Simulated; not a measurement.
# AlGaH+ (quintet): trial inputs and their diagnosis

2 inputs are run for AlGaH+ (quintet) as typed; the log has to tell whether the result can be used and what must change.

Program: an electronic-structure code, Gaussian basis. Level of theory: the settings change from run to run. These are calculated values, not measurements.

15 further runs of the same task are left out: 5 that didn't finish, 10 set aside as unsound or not needed.

### Step 1. What is computed

The geometry is a PBE0/def2-TZVP stationary point (not a proven minimum) of the parent state, kept for this charge and spin. No spin-orbit coupling is included. The filled d shell of Ga may be among the frozen orbitals whatever the setting's name suggests; the logs give the count.

3 atoms, charge 1, spin multiplicity 5.

Atoms are counted from 1 here; the program's logs count them from 0.

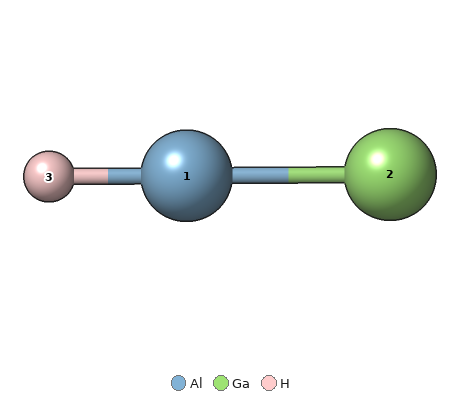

The geometry (aluminium light blue, gallium green, hydrogen pink); atoms are numbered from 1 in the order of the file.

### Step 2. Input 1

in.yaml reads:

```yaml
crystal:
  periodic: [false, false, false]
  atoms:
    - {symbol: Al, position_ang: [0.000000, 0.000000, 0.253900]}
    - {symbol: Ga, position_ang: [0.000000, 0.000000, -2.089700]}
    - {symbol: H, position_ang: [0.000000, 0.000000, 1.835800]}
basis:
  gaussian: {orbitals: 6-31G}
total_charge: 1
magnetization: {spin_polarized: false, initial_magnetization: 4}
correlation: {method: fic_mrcisd_q, electrons: outside_noble_gas, active_space: {window: {electrons: 6, orbitals: 6}, states: [{multiplicity: 5, irrep: E1u, weights: [1]}]}}
```

Run with:

```bash
$ dft run in.yaml --threads 1 --pin off --events-out ev --progress --plain --max-ram 2393MiB
```

What it wrote:

```text
Functional definition: HF
  name "HF"
  cite "Fock, Z. Phys. 61, 126 (1930) doi:10.1007/BF01340294"
  parent pbe
  exchange = exact_x
  correlation = 0
721 factors; integrals over basis functions are off by at most 9.8e-8 eV
mean field evaluation 1: about -58909.8633 eV, gradient 6.5e0 eV
mean field evaluation 2: about -58909.9369 eV, gradient 6.6e0 eV
mean field evaluation 4: about -58910.5922 eV, gradient 1.9e0 eV
mean field evaluation 8: about -58910.6251 eV, gradient 1.4e-1 eV
mean field evaluation 16: about -58910.6248 eV, gradient 5.2e-2 eV
mean field evaluation 32: about -58910.1490 eV, gradient 5.0e0 eV
mean field evaluation 64: about -58910.7194 eV, gradient 1.4e0 eV
mean field -58910.90324105 eV, -2164.9357628643 hartree, gradient 1.7e-6 eV, S^2 6.000000; 4 other end points of the search recorded, 0 dependent functions left out
reference -58910.90324105 eV, -2164.9357628643 hartree; 24, 20 occupied and 20, 24 virtual orbitals, 721 factors
Error: the irrep E1u is not accepted for these orbitals, which take A1, B1, B2, A2, or 1 to 4
```

Run time: 1.4 s. Hardware: 1 thread of Arm Neoverse V2, shared host.

Diagnosis: The run stopped with an error. The symmetry label isn't in the molecule's group. Fix: name an irrep that the log lists.

### Step 3. Input 2

in.yaml reads:

```yaml
crystal:
  periodic: [false, false, false]
  atoms:
    - {symbol: Al, position_ang: [0.000000, 0.000000, 0.479795]}
    - {symbol: Ga, position_ang: [0.000000, 0.000000, -3.948906]}
    - {symbol: H, position_ang: [0.000000, 0.000000, 3.469111]}
basis:
  gaussian: {orbitals: 6-31G, fitting: {mean_field: def2-universal-jkfit}}
total_charge: 1
magnetization: {spin_polarized: false, initial_magnetization: 4}
hamiltonian: {xc: {name: PBE}}
correlation: {method: bccd, electrons: outside_noble_gas}
```

Launched as before.

What it wrote, shortened:

```text
Functional definition: PBE
  name "PBE"
  cite "Perdew, Burke & Ernzerhof, Phys. Rev. Lett. 77, 3865 (1996) doi:10.1103/PhysRevLett.77.3865"
  parent pbe
[...]
412 factors; integrals over basis functions are off by at most 1.6e-1 eV
[...]
mean field -58954.70226702 eV, -2166.5453473806 hartree, gradient 2.2e-6 eV, S^2 6.000000; 15 other end points of the search recorded, 0 dependent functions left out
[...]
19 core orbitals not correlated: weight in the atoms' cores, before any rotation towards them, 1.000 or more for the frozen orbitals, at most 0.000 for the correlated occupied ones
reference -58911.22946271 eV, -2164.9477512891 hartree; 5, 1 occupied and 20, 24 virtual orbitals, 412 factors
second order -0.67233020 eV of doubles, -0.24386314 eV of singles
cycle   1  -1.15255361 eV  change   -3.4e-1 eV  update   7.5e-2
[...]
cycle  16  -1.37706567 eV  change   -8.4e-7 eV  update   3.0e-6
WARN: these amplitudes may be one of several solutions (largest doubles amplitude 0.09, level shift 1.71 eV)
Total energy: -58912.60652838 eV, -2164.9983575192 hartree
```

It took 13 s on 1 thread of Arm Neoverse V2, shared host.

What is wrong: The run converged, which proves nothing about the input. The coordinates are scaled by the bohr-ångström factor. The shortest distance is 2.99 Å, against 1.58 Å in the geometry of step 1. Its energy belongs to another geometry. To mend it, restore the coordinates in ångström.

### Step 4. How the runs ended

```csv
input,level,ended,cause,time
1,"MRCISD+Q(6,6)/6-31G",stopped by an error,the symmetry label isn't in the molecule's group,1.4 s
2,BCCD/6-31G,converged,the coordinates are scaled by the bohr-ångström factor,13 s
```

1 stopped by an error, 1 converged. The input that converges on a wrong geometry or spin is the dangerous one: no error points at it, so geometry and ⟨S²⟩ have to be checked.
